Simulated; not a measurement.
# Polarisability and absorbance of two-dimensional TiS2, part 2 of 2

A sheet has no bulk dielectric constant, so the results for TiS2 are given per area.

DFT, PBE, plane-wave PAW, default files, scalar-relativistic, independent-particle optical response without local fields.

So far. Step 3 (Ground state and bands): The gap, 0.06 eV, is so small that the occupations stay smeared, and the carriers that the smearing makes get a Drude term. The cell is left with forces up to 0.01 eV/Å after its relaxation.

## (4) Spectrum

The spectrum is a sum over vertical transitions between filled and empty bands at the fixed density, so many empty bands are needed.

This step: DFT, PBE, plane-wave PAW, default files, scalar-relativistic, independent-particle optical response without local fields.

input.yaml

```yaml
crystal:
  lattice:
    - [3.4126214881, 0.0, 0.0]
    - [-1.7063107441, 2.9554169022, 0.0]
    - [0.0, 0.0, 17.84]
  atoms:
    - { symbol: Ti, position: [0.0, 0.0, 0.5] }
    - { symbol: S, position: [0.3333333333, 0.6666666667, 0.4203677554] }
    - { symbol: S, position: [0.6666666667, 0.3333333333, 0.5796322446] }
kpoints:
  mp_grid: { grid: [12, 12, 1] }
scf:
  occupations: { method: fermi_dirac, width: 0.1 }
hamiltonian:
  xc: pbe
  pseudopotentials: { kind: paw }
output:
  optics:
    e_range: [0, 10]
    de: 0.05
    sigma: 0.1
    drude_damping: 0.03
    nscf_kmesh: { grid: [21, 21, 1] }
    bands: { spectra_wanted_up_to: 10 }
```

Launch:

```sh
> dft run input.yaml --threads 4 --pin off --max-ram 8192MiB --backend cpu --events-out ev --progress --plain --runs-dir out
```

Numbers of over 12 decimals in the logs are rounded to 6 here.

Output:

```text
[...]
Crystal: 3 atoms, lattice volume = 179.929 Å³
Basis set: ecut = 420 eV, 3551 PW (Γ)
Bands: 16, of which v1, the nominal top of the filled ones, is band 12 counted from 1 (11 counted from 0)
Symmetry: 12 space group operations
[...]
k-points: 19 of 144
[...]
SCF iter   1: F=—  HF=-4307.698236 eV  |F-HF|=—  |Δ(HF+E_count)|=         —  Δρ=1.67e-3  dr2=9.99e-3  ethr=1.77e-3  ⟨swp⟩=8.0  Hψ=1915  notcnv=0
[...]
SCF iter   9: F=-4307.698554 eV  HF=-4307.698554 eV  |F-HF|=9.09e-13  |Δ(HF+E_count)|=  2.10e-10  Δρ=1.96e-8  dr2=8.62e-13  ethr=1.00e-12  ⟨swp⟩=3.9  Hψ=928  notcnv=0
SCF 1 converged in 9 iterations: F = -4307.698554 eV  dr2 = 8.62e-13
[...]
WARN: output.optics: on 7 of the rows wanted, those up to 10.000 eV, the energy-loss function is not bounded in the bands left out, and is left empty along some axis. In full: what the bands over the 39 summed would add to eps1, eps2 and the energy-loss function is held between a lower and an upper bound (12 Lanczos steps). eps1, eps2 and their loss function (loss_summed_bands) are given on every row as the summed ba [...]
SCF converged after 9 iterations
Free energy (F): -4307.698554 eV
[...]
Internal energy: -4307.685786 eV  (E = F + TS)
E sigma→0 (E₀):  -4307.692170 eV
Entropy (-TS):   -0.012768 eV (-4.256 meV/atom)
Fermi energy:    -1.543130 eV
[...]
--- Band table (eV; the first three rows and the last of 19) ---
  k-point 0: bands = [... 8 lower, -4.2178, -2.8650, -1.4444, -1.4444, -1.0056, -1.0056, -0.3655, 2.1556]
  k-point 1: bands = [... 8 lower, -4.1891, -2.6599, -2.1381, -1.8376, -0.8367, -0.6280, -0.2081, 1.8621]
  k-point 2: bands = [... 8 lower, -4.1218, -3.2512, -2.4129, -2.3177, -0.8962, -0.2113, 0.0643, 1.4423]
  k-point 18: bands = [... 8 lower, -5.4750, -4.0922, -3.8487, -3.8487, -0.3286, 0.1517, 0.1517, 1.7545]
```

It took 8.6 s on 4 threads of AMD EPYC 9R45, shared host; peak memory 1.4 GiB.

Numbers from this step:

```
strongest absorbance peak                           : 1.601 eV
peak absorbance                                     : 18.32 %
bands summed                                        : 39
spectra valid up to                                 : 15.58 eV
program's estimate of the k-sum error in Im epsilon : 0.06 %
electrons in the f-sum                              : 16.72
```

The absorbance of the free sheet, E ∥ x or y has structure finer than the step of the table below, so its rows give means over 0.5 eV, whole bins alone (the curve runs from 0.3 to 10 eV). Peaks (eV: height): 1.60: 18.3, 3.85: 16.7, 6.70: 6.04, 7.90: 7.91.

Table of absorbance of the free sheet, E ∥ x or y by photon energy; means over each step:

```csv
photon energy (eV),"absorbance of the free sheet, E ∥ x or y (%)"
1.0,3.54
1.5,12.0
2.0,6.50
2.5,3.07
3.0,5.56
3.5,7.92
4.0,14.8
4.5,12.6
5.0,11.7
5.5,8.93
6.0,5.91
6.5,4.81
7.0,2.68
7.5,2.63
8.0,6.36
8.5,5.25
9.0,8.70
9.5,10.2
```

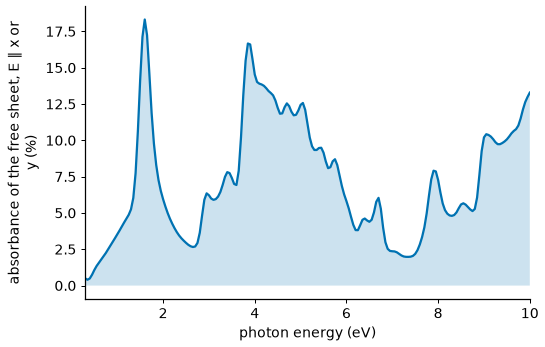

Absorbance of the free sheet, E ∥ x or y against photon energy.

The Im polarisability per area, E ∥ x or y has structure finer than the step of the table below, so its rows give means over 0.5 eV, whole bins alone (the curve runs from 0.3 to 10 eV). Peaks (eV: height): 1.60: 22.3, 3.85: 8.25.

The Im polarisability per area, E ∥ x or y by photon energy; means over each step:

```csv
photon energy (eV),"Im polarisability per area, E ∥ x or y (Å)"
1.0,5.71
1.5,14.3
2.0,5.69
2.5,2.01
3.0,3.08
3.5,3.87
4.0,6.90
4.5,5.08
5.0,4.19
5.5,2.82
6.0,1.67
6.5,1.22
7.0,0.624
7.5,0.564
8.0,1.34
8.5,1.02
9.0,1.67
9.5,1.88
```

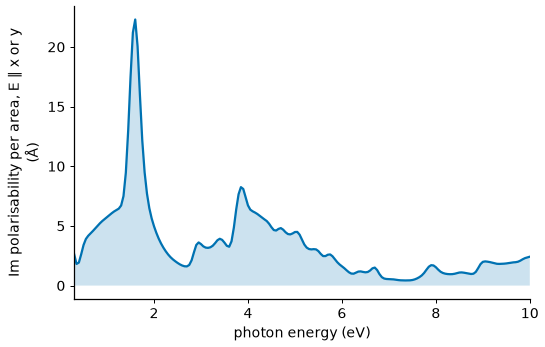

Im polarisability per area, E ∥ x or y against photon energy.

The Re polarisability per area, E ∥ x or y by photon energy:

```csv
photon energy (eV),"Re polarisability per area, E ∥ x or y (Å)"
0.5,6.66
1.0,8.78
1.5,12.8
2.0,-3.26
2.5,0.419
3.0,2.29
3.5,2.64
4.0,0.178
4.5,-1.09
5.0,-1.41
5.5,-2.04
6.0,-2.03
6.5,-0.964
7.0,-0.754
7.5,0.223
8.0,-0.0973
8.5,0.418
9.0,0.915
9.5,0.441
10.0,0.307
```

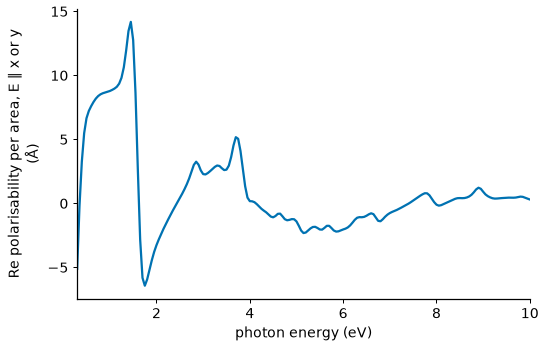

Re polarisability per area, E ∥ x or y, plotted against photon energy.

## (5) Summary of results

- gap on the path: 0.0595 eV
- least direct gap on the path: 0.435 eV
- strongest absorbance peak: 1.60 eV
- peak absorbance: 18.3 %

At this level (PBE, independent particles) the TiS2 sheet is metallic or nearly so and absorbs 4.0 % of green light at normal incidence. In the base run the highest peak of the absorbance, the carriers’ rise at the lowest energies apart, is 18.3 % of normally incident light, at 1.60 eV (E ∥ x, up to 10 eV). The carriers' damping of 0.03 eV is typed, not computed; it shapes the response at the lowest energies. The run has no spin polarisation; magnetic order or correlation, untested here, could change the spectrum. In the base run the cell is 17.8 Å high, and the in-plane polarisability is (ε − 1) times that height over 4π; a run in another cell uses its own height. The gap is so small that the smearing puts carriers across it; at a true gap they would be absent, and excitons are missing too. The Fermi-Dirac width of 0.1 eV acts as an electron temperature of 1200 K in the carriers' term.

[Logs are printed without paths, hosts, clocks, repeated set-up lines and the standing remarks that a program may print on its own settings, such as how far it seeks lower states.]

[Hosts, paths, dates, database ids (printed as entryN), source tags and the programs' standing remarks are cut or masked in the printed files.]
